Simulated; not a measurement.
# Mn3InC (Pm-3m): equation of state

How stiff is Mn3InC (Pm-3m)? Energies and pressures are computed at volumes on both sides of the relaxed cell and fitted.

Method: DFT LDA, scalar-relativistic, plane waves, PAW.

### 1 The structure to begin with

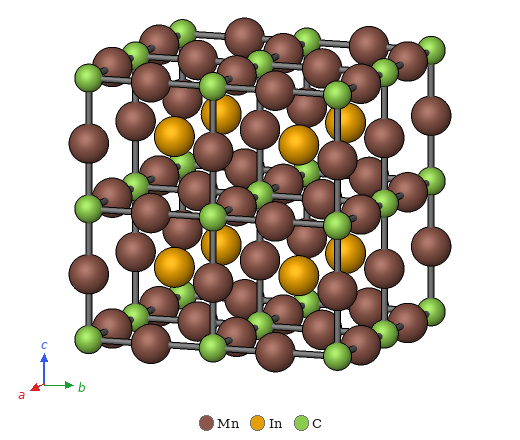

Start, viewed slightly off an axis; manganese brown, indium amber, carbon green. 2×2×2 cells are drawn. Atoms on the faces are drawn again on the opposite ones.

Structure file:

```xyz
5
Lattice="3.8196 0.0000 0.0000 0.0000 3.8196 0.0000 0.0000 0.0000 3.8196" Properties=species:S:1:pos:R:3 pbc="T T T"
Mn    1.9098    0.0000    0.0000
Mn    0.0000    0.0000    1.9098
Mn    0.0000    1.9098    0.0000
In    1.9098    1.9098    1.9098
C     0.0000    0.0000    0.0000
```

An earlier run at LDA left this cell at 11.145 Å³/atom and -0.06 GPa (10×10×10 mesh).

Volume factors to run: 0.980, 1.020, 0.960, 1.040.

### 2 At 0.980 of the relaxed volume

File input.yaml:

```yaml
crystal:
  lattice:
    - [3.7939565125, 0.0, 0.0]
    - [0.0, 3.7939565125, 0.0]
    - [0.0, 0.0, 3.7939565125]
  atoms:
    - { symbol: Mn, position: [0.5, 0.0, 0.0], spin: 1.29 }
    - { symbol: Mn, position: [0.0, 0.0, 0.5], spin: 1.29 }
    - { symbol: Mn, position: [0.0, 0.5, 0.0], spin: 1.29 }
    - { symbol: In, position: [0.5, 0.5, 0.5] }
    - { symbol: C, position: [0.0, 0.0, 0.0] }
basis:
  ecutwfc: 420
  ecutrho_ratio: 4
kpoints:
  mp_grid: { grid: [10, 10, 10] }
hamiltonian:
  xc: lda
scf:
  occupations: { method: gaussian, width: 0.05 }
output:
  forces: true
  stress: true
  eigenvalues: true
  populations: true
magnetization:
  spin_polarized: true
```

Command:

```console
$ dft run input.yaml --threads 2 --pin off --max-ram 5120MiB --backend cpu --events-out ev --progress --plain --runs-dir out
```

Standard output (excerpt; [...] marks lines left out):

```text
Warning: RAYON_NUM_THREADS=2 ignored (pool sized by the plan → 2); use --threads N
[...]
Pseudopotentials: kind: paw
Pseudopotential: Mn, paw, valence charge 15, recommended cutoff 420 eV (normal), Mn.paw
Pseudopotential: In, paw, valence charge 13, recommended cutoff 420 eV (normal), In.paw
Pseudopotential: C, paw, valence charge 4, recommended cutoff 420 eV (normal), C.paw
Functional definition: SPW92
[...]
Crystal: 5 atoms, lattice volume = 54.611 Å³
Basis set: ecut = 420 eV, 1045 PW (Γ)
Bands: 40, of which v1, the nominal top of the filled ones, is band 31 counted from 1 (30 counted from 0)
Symmetry: 48 space group operations
Space group: Pm-3m (ITA 221), of the structure as read, at distance tolerance 3.8e-5 Å
Magnetic group: BNS 221.92 (UNI 1594), of the structure as read, at distance tolerance 3.8e-5 Å
k-points: 56 of 1000
[...]
Starting moments: Σ|m| = 3.87 μB on 3 of 5 sites
[...]
SCF iter   1: F=—  HF=-17223.188219 eV  |F-HF|=—  |Δ(HF+E_count)|=         —  Δρ=7.22e-2 (↑7.22e-2 ↓5.50e-2)  dr2=8.55e0  dr2_m=3.31e-1  M=3.086 μB ∫|m|=3.239 μB  β_m=0.30  ethr=3.10e-3  ⟨swp⟩=5.9  Hψ=15370  notcnv=0
[...]
spin=Collinear: Kerker preconditioning applied to the charge; magnetization (m = ρ↑ − ρ↓) channel mixes plain (no charge-response kernel on spin).
[...]
SCF iter  13: F=-17224.106821 eV  HF=-17224.106821 eV  |F-HF|=2.84e-10  |Δ(HF+E_count)|=  7.64e-11  Δρ=4.63e-7 (↑4.63e-7 ↓4.34e-7)  dr2=3.78e-10  dr2_m=1.22e-12  M=3.921 μB ∫|m|=4.222 μB  ethr=2.88e-12  ⟨swp⟩=8.3  Hψ=16368  notcnv=0
[...]
SCF converged after 13 iterations
Magnetization: 3.9208 μB (32.9604 up, 29.0396 down)
Absolute magnetization: 4.2234 μB (∫|ρ↑−ρ↓|, with the PAW one-centre terms)
Spin contamination: 0.0333 ħ² per cell (⟨S²⟩ above its minimum at these occupations)
Per-site moments (μB) at R_I (Å): [(1.1463734465632505, 0.7825035307031251), (1.1463734465632514, 0.7825035307031251), (1.1463734465632511, 0.7825035307031251), (-0.021484321739128003, 1.106627105725191), (-0.08256743676269981, 0.7825035307031251)]
Free energy (F): -17224.106821 eV
[...]
E sigma→0 (E₀):  -17224.104591 eV
Entropy (-TS):   -0.004460 eV (-0.892 meV/atom)
Fermi energy:    18.342792 eV
[...]
--- Forces (eV/Å), atoms counted from 1 ---
  atom   1  Mn     0.00000000    -0.00000000    -0.00000000
  atom   2  Mn     0.00000000     0.00000000    -0.00000000
  atom   3  Mn     0.00000000    -0.00000000     0.00000000
  atom   4  In     0.00000000     0.00000000    -0.00000000
  atom   5  C     -0.00000000     0.00000000     0.00000000
[...]
--- Stress (GPa, compression-positive) ---
        5.128485       0.000000      -0.000000
        0.000000       5.128485       0.000000
       -0.000000       0.000000       5.128485
  P = ⅓ Tr σ = 5.1285 GPa (51.285 kbar)
--- Band table (eV; the first three rows and the last of 112) ---
[...]
--- Löwdin populations: 5 sites ---
  site symbol       q [e]    m [muB]
     0     Mn     14.4810     1.3902
     1     Mn     14.4810     1.3902
     2     Mn     14.4810     1.3902
     3     In     13.5773    -0.1199
     4      C      4.6740    -0.1331
  spilling = 0.004933 (of n_electrons = 62.000000)
```

It took 14 s on 2 threads of Intel Xeon Platinum 8259CL at 2.50GHz (Skylake/Cascade Lake), shared host; peak memory 0.55 GiB.

Result: volume 10.922 Å³/atom, pressure 5.13 GPa, a metal on this mesh, moments in the atoms' spheres Mn 1.15; C -0.08 μB.

### 3 At 1.020 of the relaxed volume

Edit input.yaml of step 2 so:

```diff
@@ -2,5 +2,5 @@
   lattice:
-    - [3.7939565125, 0.0, 0.0]
-    - [0.0, 3.7939565125, 0.0]
-    - [0.0, 0.0, 3.7939565125]
+    - [3.8448881807, 0.0, 0.0]
+    - [0.0, 3.8448881807, 0.0]
+    - [0.0, 0.0, 3.8448881807]
   atoms:
```

Command:

```console
$ dft run input.yaml --threads 2 --pin off --max-ram 5120MiB --backend cpu --events-out ev --progress --plain --runs-dir out
```

Standard output:

```text
Warning: RAYON_NUM_THREADS=2 ignored (pool sized by the plan → 2); use --threads N
Engine: dft, x86_64-unknown-linux-gnu
[... 5 set-up lines as earlier in the session ...]
  exchange = slater_x
  correlation = pw_c
Crystal: 5 atoms, lattice volume = 56.840 Å³
Basis set: ecut = 420 eV, 1141 PW (Γ)
Bands: 40, of which v1, the nominal top of the filled ones, is band 31 counted from 1 (30 counted from 0)
[... 2 set-up lines as earlier in the session ...]
Magnetic group: BNS 221.92 (UNI 1594), of the structure as read, at distance tolerance 3.8e-5 Å
k-points: 56 of 1000
Non-local potential: Mn, projectors of the file, l = 0: 3, l = 1: 2, l = 2: 3, l = 3: 1
Non-local potential: In, projectors of the file, l = 0: 2, l = 1: 2, l = 2: 2, l = 3: 2
Non-local potential: C, projectors of the file, l = 0: 2, l = 1: 2, l = 2: 1
PAW form: soft (Blöchl's): semilocal exchange-correlation on the pseudo side does not see the compensation charge
PAW frozen core: Mn, regenerated for the run's functional, and the local potential with it (the file was generated under x = pbe(κ = 0.804, μ = 0.2195149727645171), c = pbe(β = 0.06672455060314922))
PAW frozen core: In, regenerated for the run's functional, and the local potential with it (the file was generated under x = pbe(κ = 0.804, μ = 0.2195149727645171), c = pbe(β = 0.06672455060314922))
PAW frozen core: C, regenerated for the run's functional, and the local potential with it (the file was generated under x = pbe(κ = 0.804, μ = 0.2195149727645171), c = pbe(β = 0.06672455060314922))
PAW one-centre angular grid: Mn, 590 points (default); XC on 64 Gauss nodes
PAW one-centre angular grid: In, 590 points (default); XC on 64 Gauss nodes
PAW one-centre angular grid: C, 110 points (default); XC on 64 Gauss nodes
Initial density: superposition of atomic densities (chi_scale 0.1, normalization cell, long waves kept (reshape's long-wave potential 0.00 eV rms))
Starting moments: Σ|m| = 3.87 μB on 3 of 5 sites
Initial wavefunctions: pseudopotential atomic-orbital guess
Functional: x = slater, c = lda
SCF iter   1: F=—  HF=-17223.286547 eV  |F-HF|=—  |Δ(HF+E_count)|=         —  Δρ=6.22e-2 (↑6.22e-2 ↓5.43e-2)  dr2=7.53e0  dr2_m=2.88e-1  M=3.364 μB ∫|m|=3.533 μB  β_m=0.30  ethr=3.10e-3  ⟨swp⟩=5.8  Hψ=15156  notcnv=0  defer=1
Mixer restart at iter 1: flushing history
preconditioner: auto → Kerker (q_TF=auto, 2.768 Å⁻¹)  [metal: Δε(μ)=0.013 eV  Ē_g=9.215 eV  σ=0.050 eV  W_gap=0.14  n_scr=18 (ndim 8)  ℏωp=30.4 eV  f_vac=0.000  D(μ)=4.22/eV (n_scr^D=56)]
spin=Collinear: Kerker preconditioning applied to the charge; magnetization (m = ρ↑ − ρ↓) channel mixes plain (no charge-response kernel on spin).
SCF iter   2: F=—  HF=-17221.169973 eV  |F-HF|=—  |Δ(HF+E_count)|=    2.12e0  Δρ=3.21e-2 (↑3.21e-2 ↓3.13e-2)  dr2=1.94e0  dr2_m=2.80e-1  M=3.920 μB ∫|m|=4.146 μB  β_m=0.38  ethr=3.10e-3  ⟨swp⟩=3.0  Hψ=7761  notcnv=0  defer=286
SCF iter   3: F=—  HF=-17222.619620 eV  |F-HF|=—  |Δ(HF+E_count)|=    1.45e0  Δρ=2.59e-2 (↑2.59e-2 ↓1.30e-2)  dr2=7.62e-1  dr2_m=1.22e-1  M=4.046 μB ∫|m|=4.325 μB  β_m=0.65  ethr=3.10e-3  ⟨swp⟩=2.2  Hψ=6000  notcnv=0  defer=273
SCF iter   4: F=—  HF=-17224.014307 eV  |F-HF|=—  |Δ(HF+E_count)|=    1.39e0  Δρ=1.86e-2 (↑1.86e-2 ↓6.15e-3)  dr2=3.84e-1  dr2_m=4.35e-2  M=4.100 μB ∫|m|=4.421 μB  β_m=0.83  ethr=1.23e-3  ⟨swp⟩=2.7  Hψ=6628  notcnv=0  defer=270
SCF iter   5: F=—  HF=-17224.092601 eV  |F-HF|=—  |Δ(HF+E_count)|=   7.83e-2  Δρ=6.97e-3 (↑6.97e-3 ↓4.87e-3)  dr2=5.93e-2  dr2_m=7.42e-4  M=4.015 μB ∫|m|=4.353 μB  β_m=0.91  ethr=6.20e-4  ⟨swp⟩=3.0  Hψ=7774  notcnv=0  defer=271
SCF iter   6: F=—  HF=-17224.105136 eV  |F-HF|=—  |Δ(HF+E_count)|=         —  Δρ=3.03e-3 (↑3.03e-3 ↓1.46e-3)  dr2=8.63e-3  dr2_m=4.14e-4  M=4.037 μB ∫|m|=4.381 μB  β_m=0.91  ethr=9.57e-5  ⟨swp⟩=2.0  Hψ=6268  notcnv=0  defer=275
Mixer restart at iter 6: flushing history
SCF iter   7: F=—  HF=-17224.109241 eV  |F-HF|=—  |Δ(HF+E_count)|=   4.11e-3  Δρ=2.66e-3 (↑2.66e-3 ↓8.92e-4)  dr2=3.91e-3  dr2_m=5.02e-4  M=4.064 μB ∫|m|=4.410 μB  β_m=0.72  ethr=1.39e-5  ⟨swp⟩=2.1  Hψ=8359  notcnv=0  defer=275
SCF iter   8: F=—  HF=-17224.107190 eV  |F-HF|=—  |Δ(HF+E_count)|=   2.05e-3  Δρ=2.39e-4 (↑2.39e-4 ↓2.25e-4)  dr2=1.37e-4  dr2_m=1.07e-6  M=4.049 μB ∫|m|=4.394 μB  β_m=0.83  ethr=6.30e-6  ⟨swp⟩=2.0  Hψ=8014  notcnv=0  defer=275
SCF iter   9: F=—  HF=-17224.107162 eV  |F-HF|=—  |Δ(HF+E_count)|=   2.87e-5  Δρ=2.54e-4 (↑2.54e-4 ↓1.08e-4)  dr2=4.67e-5  dr2_m=3.94e-6  M=4.051 μB ∫|m|=4.395 μB  β_m=0.88  ethr=2.22e-7  ⟨swp⟩=2.0  Hψ=6054  notcnv=0  defer=275
SCF iter  10: F=—  HF=-17224.107162 eV  |F-HF|=—  |Δ(HF+E_count)|=   7.68e-9  Δρ=9.85e-5 (↑9.85e-5 ↓3.89e-5)  dr2=7.10e-6  dr2_m=6.24e-7  M=4.050 μB ∫|m|=4.395 μB  β_m=0.91  ethr=7.52e-8  ⟨swp⟩=2.5  Hψ=5996  notcnv=0  defer=275
SCF iter  11: F=—  HF=-17224.107161 eV  |F-HF|=—  |Δ(HF+E_count)|=   8.86e-7  Δρ=6.75e-6 (↑6.75e-6 ↓6.72e-6)  dr2=1.12e-7  dr2_m=1.95e-9  M=4.050 μB ∫|m|=4.394 μB  β_m=0.96  ethr=1.15e-8  ⟨swp⟩=2.0  Hψ=6050  notcnv=0  defer=275
SCF iter  12: F=—  HF=-17224.107161 eV  |F-HF|=—  |Δ(HF+E_count)|=   4.18e-9  Δρ=1.24e-6 (↑1.24e-6 ↓1.07e-6)  dr2=3.29e-9  dr2_m=1.87e-10  M=4.050 μB ∫|m|=4.394 μB  β_m=0.98  ethr=1.81e-10  ⟨swp⟩=2.0  Hψ=6546  notcnv=0  defer=275
SCF iter  13: F=-17224.107161 eV  HF=-17224.107161 eV  |F-HF|=4.66e-10  |Δ(HF+E_count)|=  5.49e-10  Δρ=5.68e-7 (↑5.68e-7 ↓4.32e-7)  dr2=5.46e-10  dr2_m=5.70e-12  M=4.050 μB ∫|m|=4.394 μB  ethr=5.31e-12  ⟨swp⟩=8.1  Hψ=16537  notcnv=0
SCF 1 converged in 13 iterations: F = -17224.107161 eV  dr2 = 5.46e-10
SCF converged after 13 iterations
Magnetization: 4.0498 μB (33.0249 up, 28.9751 down)
Absolute magnetization: 4.3951 μB (∫|ρ↑−ρ↓|, with the PAW one-centre terms)
Spin contamination: 0.0391 ħ² per cell (⟨S²⟩ above its minimum at these occupations)
Per-site moments (μB) at R_I (Å): [(1.1992878340773674, 0.7930081872693749), (1.199287834077368, 0.7930081872693749), (1.1992878340773678, 0.7930081872693749), (-0.029529618752811505, 1.1214829335092533), (-0.09218814863613692, 0.7930081872693749)]
Free energy (F): -17224.107161 eV
Harris-Foulkes:  -17224.107161 eV  (|F-HF|=4.66e-10)
Internal energy: -17224.102862 eV  (E = F + TS)
E sigma→0 (E₀):  -17224.105011 eV
Entropy (-TS):   -0.004299 eV (-0.860 meV/atom)
Fermi energy:    17.503415 eV
--- Per-component energies (eV) ---
  E_band       = -479.504266
  E_kinetic    = 1267.752716
  E_local      = -6222.149389  (includes V_loc(G=0)·N_el)
  E_nonlocal   = 1130.052482
  E_hartree    = 2578.008465
  E_xc         = -608.304746
  E_vxc        = -607.208859  (∫ρ·V_xc dr)
  E_paw        = -7832.055974  (= ΣΔE_a)
  E_vpaw       = -1203.966903  (= ΣTr[D̂ρ^β])
  E_aug_tail   = 0.000001  (compensation charges beyond the density's cutoff)
  E_ewald      = -7538.905643
  E_core_change = 1.499228  (= ΣΔE_core)
  E_smearing   = -0.004299  (= −TS)
  E_closure    = 0.000000  (closes the sum)
  Σ components = -17224.107161   (vs F -17224.107161, Δ=0.00e0)
--- Forces (eV/Å), atoms counted from 1 ---
  atom   1  Mn     0.00000000    -0.00000000     0.00000000
  atom   2  Mn     0.00000000     0.00000000     0.00000000
  atom   3  Mn     0.00000000     0.00000000     0.00000000
  atom   4  In     0.00000000     0.00000000     0.00000000
  atom   5  C     -0.00000000    -0.00000000    -0.00000000
  max |Σ_I F_I| component: 1.33e-28 eV/Å
--- Stress (GPa, compression-positive) ---
       -4.713361       0.000000       0.000000
       -0.000000      -4.713361       0.000000
        0.000000       0.000000      -4.713361
  P = ⅓ Tr σ = -4.7134 GPa (-47.134 kbar)
--- Band table (eV; the first three rows and the last of 112) ---
  k-point 0 ↑: bands = ["-61.5715", "-61.5167", "-61.5167", "-30.8304", "-30.8304", "-30.8304", "-30.6276", "-30.6276", "-30.6276", "-30.5863", "-30.5863", "-30.5863", "3.2283", "3.2283", "3.3135", "3.3135", "3.3135", "4.1810", "9.0948", "14.3675", "14.3675", "14.3675", "14.4279", "14.4279", "14.4279", "14.7474", "14.7474", "16.6718", "16.6718", "16.6718", "16.9158", "16.9158", "17.9975", "18.1129", "18.1129", "18.1129", "21.0260", "21.0260", "21.0260", "21.5126"]
  k-point 1 ↑: bands = ["-61.5703", "-61.5179", "-61.5167", "-30.8277", "-30.8277", "-30.8255", "-30.6285", "-30.6285", "-30.6279", "-30.5918", "-30.5882", "-30.5882", "3.2324", "3.2431", "3.3148", "3.3149", "3.3149", "4.2586", "9.1526", "13.9309", "14.1617", "14.1617", "14.3814", "14.5581", "14.5581", "14.8034", "14.8129", "16.6451", "16.6675", "16.6675", "16.8913", "16.9136", "17.9424", "18.1130", "18.1660", "18.1660", "20.7636", "21.1742", "21.1742", "21.7835"]
  k-point 2 ↑: bands = ["-61.5669", "-61.5213", "-61.5167", "-30.8201", "-30.8201", "-30.8115", "-30.6315", "-30.6315", "-30.6286", "-30.6073", "-30.5930", "-30.5930", "3.2433", "3.2818", "3.3182", "3.3185", "3.3185", "4.4771", "9.2992", "13.0982", "13.9162", "13.9162", "14.4195", "14.5938", "14.6035", "14.6035", "15.0014", "16.5739", "16.6560", "16.6560", "16.6675", "16.9050", "17.7828", "18.1134", "18.3279", "18.3279", "20.7061", "21.5556", "21.5556", "21.9696"]
  k-point 55 ↓: bands = ["-60.0865", "-60.0865", "-60.0865", "-29.8474", "-29.4952", "-29.4952", "-29.2112", "-29.2112", "-29.2112", "-29.0133", "-29.0133", "-29.0133", "3.2308", "3.2308", "3.2308", "3.4633", "3.4633", "7.2503", "11.0868", "11.0868", "11.0868", "11.6113", "15.4951", "15.4951", "15.4951", "16.8970", "16.8970", "16.8970", "16.9326", "16.9326", "16.9326", "18.6018", "18.6018", "19.1461", "19.1461", "19.1461", "21.3206", "21.4334", "21.4334", "21.4334"]
--- Löwdin populations: 5 sites ---
  site symbol       q [e]    m [muB]
     0     Mn     14.4627     1.4449
     1     Mn     14.4627     1.4449
     2     Mn     14.4627     1.4449
     3     In     13.6031    -0.1376
     4      C      4.6996    -0.1477
  spilling = 0.004986 (of n_electrons = 62.000000)
```

Run time: 13 s. Hardware: 2 threads of Intel Xeon Platinum 8259CL at 2.50GHz (Skylake/Cascade Lake), shared host; peak memory 0.58 GiB.

This gives: volume 11.368 Å³/atom, pressure -4.71 GPa, no gap, moments in the atoms' spheres Mn 1.20; C -0.09 μB.

(Part 1 of 2 ends here.)
